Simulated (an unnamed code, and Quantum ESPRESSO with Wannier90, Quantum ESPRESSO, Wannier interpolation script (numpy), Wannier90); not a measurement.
# AlFe3: Hall conductivities by two programs

Aim: run one cell of AlFe3 through two programs and see how far the Hall conductivities agree.

Method: PBE, plane waves, spinors with spin–orbit coupling; Wannier interpolation, in the unnamed code, and Quantum ESPRESSO with Wannier90.

## Step 1: The structure

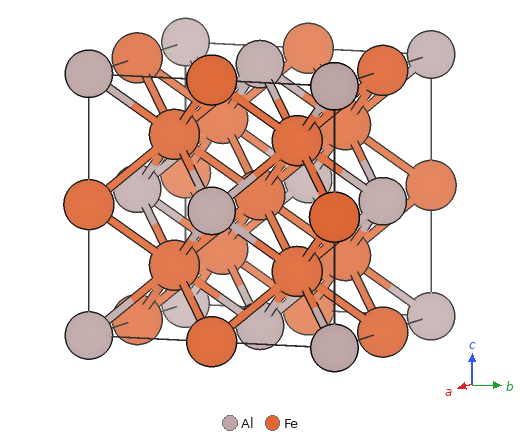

The cell as given, slightly off an axis (aluminium light grey, iron orange). This picture shows the conventional cell, with its axes. Some periodic images of atoms are drawn too.

As a file:

```cif
data_structure
_symmetry_space_group_name_H-M 'P 1'
_symmetry_Int_Tables_number 1
_cell_length_a 4.0830
_cell_length_b 4.0830
_cell_length_c 4.0830
_cell_angle_alpha 60.000
_cell_angle_beta 60.000
_cell_angle_gamma 60.000
_cell_volume 48.13
loop_
_atom_site_label
_atom_site_type_symbol
_atom_site_fract_x
_atom_site_fract_y
_atom_site_fract_z
_atom_site_occupancy
Al1 Al 0.00000 0.00000 0.00000 1
Fe2 Fe 0.50000 0.50000 0.50000 1
Fe3 Fe 0.25000 0.25000 0.25000 1
Fe4 Fe 0.75000 0.75000 0.75000 1
```

The cell is taken from the Materials Project. The cell comes from a database of computed structures and need not be a phase that has been made.

## Step 2: SCF on spinors, the unnamed code

Without spin–orbit coupling the anomalous Hall conductivity of a collinear magnet vanishes, so the run uses two-component states. It also sets the energy scale for the windows of the Wannier step. With the coupling on, the direction of the moments lowers the symmetry and decides which components may be finite. A path through the zone is solved too, as a test for the model.

Starting order: parallel moments, majority spin along (0.58, 0.58, 0.58).

The input, input.yaml:

```yaml
crystal:
  lattice:
    - [0.0, 2.8871421494, 2.8871421494]
    - [2.8871421494, 0.0, 2.8871421494]
    - [2.8871421494, 2.8871421494, 0.0]
  atoms:
    - { symbol: Al, position: [0.0, 0.0, 0.0] }
    - { symbol: Fe, position: [0.5, 0.5, 0.5], spin: 2.8, spin_axis: [0.57735027, 0.57735027, 0.57735027] }
    - { symbol: Fe, position: [0.25, 0.25, 0.25], spin: 2.8, spin_axis: [0.57735027, 0.57735027, 0.57735027] }
    - { symbol: Fe, position: [0.75, 0.75, 0.75], spin: 2.8, spin_axis: [0.57735027, 0.57735027, 0.57735027] }
kpoints:
  mp_grid: { grid: [6, 6, 6] }
  band_path:
    path:
      - [0.0, 0.0, 0.0]
      - [0.5, 0.0, 0.5]
      - [0.625, 0.25, 0.625]
      - [0.375, 0.375, 0.75]
      - [0.0, 0.0, 0.0]
      - [0.5, 0.5, 0.5]
    npoints: 15
scf:
  occupations: { method: fermi_dirac, width: 0.05 }
  n_extra_bands: 37
  max_iter: 120
hamiltonian:
  xc: pbe
  pseudopotentials: { kind: nc_fr }
magnetization:
  noncollinear: true
  spin_orbit: true
basis:
  ecutwfc: 980.0
output:
  write_bands: true
  eigenvalues: true
checkpoint:
  write: ck
```

Run with:

```
> dft run input.yaml --threads 8 --pin off --max-ram 16384MiB --backend cpu --events-out ev --progress --plain --runs-dir out
```

Numbers of over 12 decimals in the logs are rounded to 6 here.

The log of the run:

```text
Warning: basis.ecutwfc = 980 eV is below the records' recommended 1224.512381 eV, and the density's cutoff is lower with it unless basis.ecutrho_ratio is high enough to keep the records' density cutoff: compare with a run at a higher cutoff
scf.n_extra_bands = 37 over 51 filled bands (N_el = 51.0): the run solves 88 bands
Engine: dft, aarch64-unknown-linux-gnu
Pseudopotentials: kind: nc_fr
[...]
k-point 0: bands = [... 47 lower, 14.9725, 14.9725, 16.7778, 16.8029, 16.8260, 17.5126, 17.5126, 17.6259, ... 33 higher]
  k-point 1: bands = [... 47 lower, 15.0210, 15.0249, 16.4619, 16.5667, 16.5741, 17.5037, 17.5091, 17.5877, ... 33 higher]
  k-point 2: bands = [... 47 lower, 14.9843, 14.9860, 16.0175, 16.0680, 16.0897, 16.2323, 17.3630, 17.3686, ... 33 higher]
  k-point 31: bands = [... 47 lower, 14.9140, 14.9372, 15.3586, 15.5992, 15.7598, 15.7985, 17.2431, 17.2438, ... 33 higher]
[key lines of the parts left out:]
SCF converged after 17 iterations
Magnetization: |M| = 6.4194 μB,  M = (+3.7062, +3.7062, +3.7062) μB
Free energy (F): -10293.944072 eV
Fermi energy:    15.844387 eV
```

Run time: 90 s. Hardware: 8 threads of Arm Neoverse N1, shared host; peak memory 2 GiB; 12 min of CPU time.

This step gave:

- Fermi energy: 15.84 eV
- magnetization: 6.419 μB

The run ends ferromagnetic, in the typed pattern.

The cutoff lies under the one recommended for these potentials, to save time; total energies need not be converged at it.

## Step 3: Wannier functions

Hall sums need up to millions of k-points, far too many to solve directly. Wannier functions carry the Hamiltonian from a coarse mesh to any point. States in the frozen window are kept exactly on the mesh, and the wide outer window gives the s and p orbitals states to project on.

Trial orbitals: Al 3s, Al 3p, Fe 4s, Fe 4p and Fe 3d (62 spinor functions). The windows are counted from the Fermi energy of the run before: outer to 47.4 eV above it, frozen to 3.0 eV.

input.yaml, the sections that differ from step 2:

```yaml
kpoints:
  mp_grid: { grid: [6, 6, 6] }
checkpoint:
  read: ck
  post_process_only: true
output:
  wannier:
    kmesh: [4, 4, 4]
    projections:
      - { species: Al, l: s, shell: 3 }
      - { species: Al, l: p, shell: 3 }
      - { species: Fe, l: s, shell: 4 }
      - { species: Fe, l: p, shell: 4 }
      - { species: Fe, l: d, shell: 3 }
    seedname: w
    disentanglement:
      window: [6.06, 63.22]
      frozen_window: [6.06, 18.84]
      conv_tol: 1.0e-07
      mix: 1.0
    minimise: true
    conv_tol: 1.0e-05
    max_iter: 1500
    write_tb: true
    ahc: { kmesh: [16, 16, 16], sigma_tolerance_s_per_cm: 25.0 }
# crystal, scf, hamiltonian, magnetization, basis: as in step 2
```

The log of the run:

```text
[...]
Fe: the file doesn't list 4p, so it is added from the neutral free atom
[...]
Crystal: 4 atoms, lattice volume = 48.132 Å³
Basis set: ecut = 980 eV, 3383 PW (Γ)
Bands: 88, of which v1, the nominal top of the filled ones, is band 51 counted from 1 (50 counted from 0)
Symmetry: 6 space group operations + 6 with time reversal
[...]
k-points: 32 of 216 (time reversal used)
[...]
WARN: <dir> 1954 periodic images of 1930 elements of H(R) lie 4.88e-4 to 1.95e-3 Å beyond their element's nearest image, near the 9.77e-4 Å window within which an element is shared among its images; whether they share it moves the interpolated H(k) by 3.1e-2 eV (Frobenius norm, root mean square over the Brillouin zone); at the model's own mesh points H(k) does not change
[key lines of the parts left out:]
Magnetization: |M| = 6.4194 μB,  M = (+3.7062, +3.7062, +3.7062) μB
Free energy (F): -10293.944072 eV
Fermi energy:    15.844387 eV
```

The job ended after 6.5 min (8 threads; peak memory 3.5 GiB; 49 min of CPU time).

This step gave:

- gauge-invariant spread: 36.67 Å²
- total spread: 45.30 Å²
- line searches of the spread: 193
- subspace iterations: 153
- mean miss of frozen states between mesh points: 0.01409 eV

The run warns that some states missed the solver's threshold; the test on the path below shows whether that reached the model.

## Step 4: Sums over the zone

Now the model is summed over the zone. Several meshes show the convergence; the finer ones use the symmetry of the state to skip equivalent points.

A script picks the subspace from the projections, lowers the spread by a short descent, and takes spin and orbital operators from the orthonormalised projections. Pairs of states closer than 0.02 eV are damped in the spin and orbital sums (the key broadening serves the optics alone). Meshes are rounded to multiples of the Wannier mesh, and the results are averaged over the point group, which imposes its zeros and equalities. The tops of the windows are set anew from the energies on the Wannier mesh. The key l_leaves_out drops the listed p shells from the orbital operator. Vectors are given as (σ_yz, σ_zx, σ_xy). The axis is that of the majority spin, which the programs print as a positive magnetization (up less down electrons); the magnetic moment of electrons points against their spin, so papers that count along it give the other sign.

The input, berry.in:

```
seed = w
model = projections
fermi_energy = 15.84439
temperature = 300
threads = 8
electrons = 27
moments = -0.034 -0.034 -0.034  1.367 1.367 1.367  1.177 1.177 1.177  1.177 1.177 1.177
meshes = 20 20 20  40 40 40  64 64 64
reduce_mesh = true
outer_window = 6.06 63.08
frozen_window = 6.06 18.84
subspace_iterations = 15
spread_steps = 150
start = atomic
l_leaves_out = 6 7 8  # p shells of the metals
broadening = 0.1
plane = -0.0 -0.5 -0.5  0 1 0  0 0 1
plane_points = 61
node_window = 0.2
node_mesh = 10
tight_binding_limit = true
bands_file = bands.tsv
path = 0 0 0  0.5 0 0.5  0.625 0.25 0.625  0.375 0.375 0.75  0 0 0  0.5 0.5 0.5
check_window = 1.5
```

Run with:

```
> python berry.py berry.in
```

The log of the run:

```text
Wannier interpolation of Berry-phase quantities

 bands 166, functions 62, k-points 64 (4 4 4), neighbours 8
 states in the outer window: 123 to 141; frozen: 32 to 38
 subspace: Omega_I = 37.1160 A^2 after 15 iterations; least singular value of the projections 8.80e-02; spread descent 150 steps; share on the trial orbitals 0.9845
 total spread 47.6197 A^2
   n      centre (A)                     spread (A^2)
   1   -0.3038   -0.2127    0.3636     0.9782
   2   -0.4219   -0.2055    0.2250     0.9769
   3   -0.1574   -0.1575   -0.4687     0.9795
   4   -0.0029   -0.1129   -0.5018     0.9803
   5    0.4926   -0.1454    0.0785     0.9778
   6    0.4261   -0.2016    0.2184     0.9756
[...]
sums are averaged over 12 operations of the point group (6 with time reversal)
 Fermi level of the model for 27 electrons at 300 K: 15.8137 eV (-31 meV from the typed one)

 bands on the path within 1.5 eV of the Fermi level: miss against the run's own, r.m.s. 12.7 meV, largest 120 meV (2148 levels)
 model ready after 134 s

 anomalous Hall conductivity at the Fermi level (S/cm)
   mesh            T = 0: yz          zx          xy    |  T: yz          zx          xy       seconds   points summed
   20   20   20       -355.4      -355.4      -355.4  |      -366.2      -366.2      -366.2      22.7      8000
   40   40   40       -307.8      -307.8      -307.8  |      -331.2      -331.2      -331.2      22.3      7424
   64   64   64       -340.5      -340.5      -340.5  |      -345.3      -345.3      -345.3      74.8     26688
 mesh 20 20 20: spin Hall z:xy x:yz y:zx      22.2      22.2      22.2; orbital    1968.7    1968.7    1968.7; Nernst  -1.900  -1.900  -1.900
 mesh 40 40 40: spin Hall z:xy x:yz y:zx      19.0      19.0      19.0; orbital    1961.1    1961.1    1961.1; Nernst  -2.100  -2.100  -2.100
 mesh 64 64 64: spin Hall z:xy x:yz y:zx      17.6      17.6      17.6; orbital    1962.7    1962.7    1962.7; Nernst  -2.194  -2.194  -2.194
 without the off-diagonal position elements, mesh 40 40 40, at T:      -331.5      -331.5      -331.5
 largest part removed by the averaging on the shifted mesh 20 20 20 (noise of model and mesh): ahc 11, shc 46, ohc 57

 at the Fermi level, T = 300 K: states below 27.000, density of states 4.191 /eV a cell
 anomalous Nernst conductivity yz zx xy (A/(m K)):    -2.194    -2.194    -2.194
 plasma energies xx yy zz (eV):    4.559    4.559    4.559
 spin moment of the model (muB):    3.727    3.727    3.727
 orbital moment about the atoms (muB):   0.1254   0.1254   0.1254
 spin Hall conductivity ((hbar/e) S/cm); rows current, columns field
   x         0.0      -70.2       70.2
           125.5      -17.6       17.6
          -125.5      -17.6       17.6
   y        17.6     -125.5      -17.6
            70.2        0.0      -70.2
            17.6      125.5      -17.6
   z       -17.6       17.6      125.5
           -17.6       17.6     -125.5
           -70.2       70.2        0.0
 orbital (atom-centred) Hall conductivity ((hbar/e) S/cm); rows current, columns field
   x         0.0        3.4       -3.4
             6.6      -11.5     1962.7
            -6.6    -1962.7       11.5
   y        11.5       -6.6    -1962.7
            -3.4        0.0        3.4
          1962.7        6.6      -11.5
   z       -11.5     1962.7        6.6
         -1962.7       11.5       -6.6
             3.4       -3.4        0.0
[...]
curvature map on 61 x 61 points: largest |Omega| x y z (A^2)      450.5      884.5      812.0

 touching points of neighbouring bands within 0.2 eV: 40 found (48 s; the search isn't exhaustive)
    k (fractional)              lower band  E-EF (eV)  Chern number
  -0.2618   0.3291   0.0038       26      -0.185 line or unresolved
   0.3322  -0.2540   0.0054       26      -0.186 line or unresolved
   0.2019   0.4301  -0.0206       27      -0.038 line or unresolved
   0.3315   0.4103  -0.1592       29       0.020 line or unresolved
   0.0111  -0.3947   0.0080       28       0.087 line or unresolved
   0.0164   0.0173  -0.4191       28       0.029 line or unresolved
  -0.3929   0.0120   0.0067       28       0.092 line or unresolved
   0.4315   0.2061  -0.0188       27      -0.038 line or unresolved
   0.1998  -0.0179   0.4316       27      -0.040 line or unresolved
   0.1225   0.4777  -0.4498       27      -0.142 line or unresolved
  -0.0105   0.1986   0.4343       27      -0.042 line or unresolved
  -0.3064   0.1944   0.4308       29       0.007 line or unresolved
   0.0031   0.4069  -0.2004       27      -0.172 line or unresolved
   0.4033   0.0026  -0.2039       27      -0.173 line or unresolved
   0.4581  -0.4633   0.1103       27      -0.123 line or unresolved
   0.0000   0.3143  -0.2901       26      -0.186 line or unresolved
   0.3118  -0.0014  -0.2927       26      -0.186 line or unresolved
  -0.0386   0.4182   0.3595       27       0.006 line or unresolved
   0.4185  -0.0389   0.3585       27       0.004 line or unresolved
  -0.3097   0.0023   0.2947       26      -0.186 line or unresolved
   0.0011  -0.3142   0.2903       26      -0.186 line or unresolved
   0.2555  -0.1192  -0.2950       27      -0.096 line or unresolved
  -0.1253   0.2518  -0.2872       27      -0.079 line or unresolved
   0.4773   0.4026  -0.0546       29      -0.020 line or unresolved
  -0.4099  -0.0025   0.1974       27      -0.170 line or unresolved
  -0.1919  -0.1926   0.2408       27      -0.019 line or unresolved
   0.4401  -0.2290   0.2708       29      -0.043 line or unresolved
  -0.0086   0.4721   0.4189       29       0.021 line or unresolved
   0.4316   0.4316  -0.4513       28      -0.061       +1
   0.4715  -0.0111   0.4171       29       0.020 line or unresolved
  -0.0032  -0.4032   0.2044       27      -0.174 line or unresolved
   0.4011   0.4800  -0.0546       29      -0.024 line or unresolved
   0.4012  -0.0566   0.4798       29      -0.025 line or unresolved
   0.0174   0.4354   0.4852       29       0.020 line or unresolved
  -0.2013  -0.4306   0.0191       27      -0.037 line or unresolved
   0.3002  -0.0943  -0.0956       27       0.089 line or unresolved
  -0.1046   0.2950  -0.1065       27       0.072 line or unresolved
  -0.4482   0.4316   0.4319       28      -0.059       +1
   0.4326  -0.4474   0.4321       28      -0.060       +1
  -0.4283  -0.1971   0.0226       27      -0.037 line or unresolved

 done after 349 s
```

It took 5.8 min on 8 threads; peak memory 1.1 GiB; 22 min of CPU time.

Counting electrons on the dense mesh moves the Fermi energy by -31 meV from the typed one; the mesh and smearing of the self-consistent run and the miss of the model all enter. All sums of the script use the moved value.

The model follows the run's bands within 1.5 eV of the Fermi energy to 13 meV r.m.s. and 120 meV at worst, inside the 50 and 400 meV that were set as limits.

On the meshes from coarse to fine the Hall conductivity along the spin axis at 300 K reads -634, -574 and -598 S/cm. The last step changes it by about 4 %.

T = 300 K, mesh [64, 64, 64]. The anomalous Hall conductivity, yz = zx = xy by shift of the Fermi energy, zero at the neutral filling:

```
shift of the Fermi energy (eV)  anomalous Hall conductivity, yz = zx = xy (S/cm)
                          -1.4                                              -176
                          -1.2                                             -61.0
                          -1.0                                               -22
                          -0.8                                              -238
                          -0.6                                              -845
                          -0.4                                              -513
                          -0.2                                              -230
                           0.0                                              -345
                           0.2                                             -18.7
                           0.4                                             -25.4
                           0.6                                             -92.2
                           0.8                                             -10.7
                           1.0                                               -45
                           1.2                                              -139
                           1.4                                              -187
```

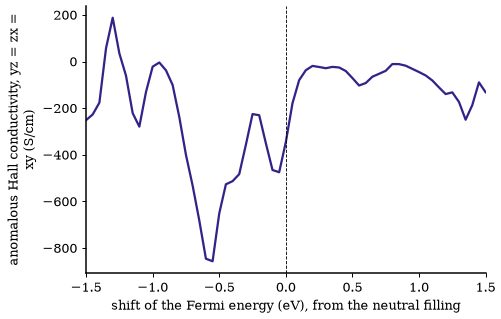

Anomalous Hall conductivity, yz = zx = xy against shift of the Fermi energy.

## Step 5: Self-consistent run, Quantum ESPRESSO

The second program starts from the same cell and the same pattern of moments (typed as fractions of the valence charge, somewhat larger).

Starting order: parallel moments, majority spin along (0.58, 0.58, 0.58).

The input, scf.in:

```
&control
  calculation = 'scf', prefix = 'w', outdir = './tmp', pseudo_dir = './pseudo'
/
&system
  ibrav = 0, nat = 4, ntyp = 2
  ecutwfc = 77
  occupations = 'smearing', smearing = 'fd', degauss = 0.003675
  nbnd = 89
  noncolin = .true., lspinorb = .true.
  starting_magnetization(2) = 0.262, angle1(2) = 54.7356, angle2(2) = 45.0000
/
&electrons
  conv_thr = 1e-09, mixing_beta = 0.4, mixing_mode = 'plain', electron_maxstep = 100
/
CELL_PARAMETERS angstrom
 0.00000000 2.88714215 2.88714215
 2.88714215 0.00000000 2.88714215
 2.88714215 2.88714215 0.00000000
ATOMIC_SPECIES
 Al 1.0 Al.upf
 Fe 1.0 Fe.upf
ATOMIC_POSITIONS crystal
 Al 0.00000000 0.00000000 0.00000000
 Fe 0.50000000 0.50000000 0.50000000
 Fe 0.25000000 0.25000000 0.25000000
 Fe 0.75000000 0.75000000 0.75000000
K_POINTS automatic
 6 6 6 0 0 0
```

Run with:

```
> OMP_NUM_THREADS=1 mpirun -n 8 pw.x -nk 8 -in scf.in > scf.out
```

The log of the run:

```text
[excerpt: banner, timings and solver notes left out]
Program PWSCF v.7.5 starts
     bravais-lattice index     =            0
     lattice parameter (alat)  =       7.7158  a.u.
     unit-cell volume          =     324.8113 (a.u.)^3
     number of atoms/cell      =            4
     number of atomic types    =            2
     number of electrons       =        51.00
     number of Kohn-Sham states=           89
[...]
Called by *egterg:
     Called by h_psi:
     General routines
     Parallel routines
=------------------------------------------------------------------------------=
   JOB DONE.
=------------------------------------------------------------------------------=
=------------------------------------------------------------------------------=
   JOB DONE.
=------------------------------------------------------------------------------=
[key lines of the parts left out:]
total magnetization       =     3.70     3.70     3.70 Bohr mag/cell
!    total energy              =    -756.61659006 Ry
the Fermi energy is    15.8445 ev
convergence has been achieved in  14 iterations
```

Read from the output:

```
Fermi energy           : 15.84 eV
magnetization          : 3.7, 3.7, 3.7 μB
absolute magnetization : 7.18 μB
```

The run ends ferromagnetic, in the typed pattern.

(Part 1 of 2 ends here.)

[Logs and program files are shortened in this print: banners, set-up blocks, solver, clock and traceback lines can be left out without a mark of their own.]

[Logs are printed without paths, hosts, clocks, repeated set-up lines and the standing remarks that a program may print on its own settings, such as how far it seeks lower states.]

[Hosts, paths, dates, database ids (printed as entryN), source tags and the programs' standing remarks are cut or masked in the printed files.]

[Where a cell is said to come from a database of computed structures, the database is the Materials Project.]

[Lattice constants of own cells that a recipe calls measured were typed without a cited source.]
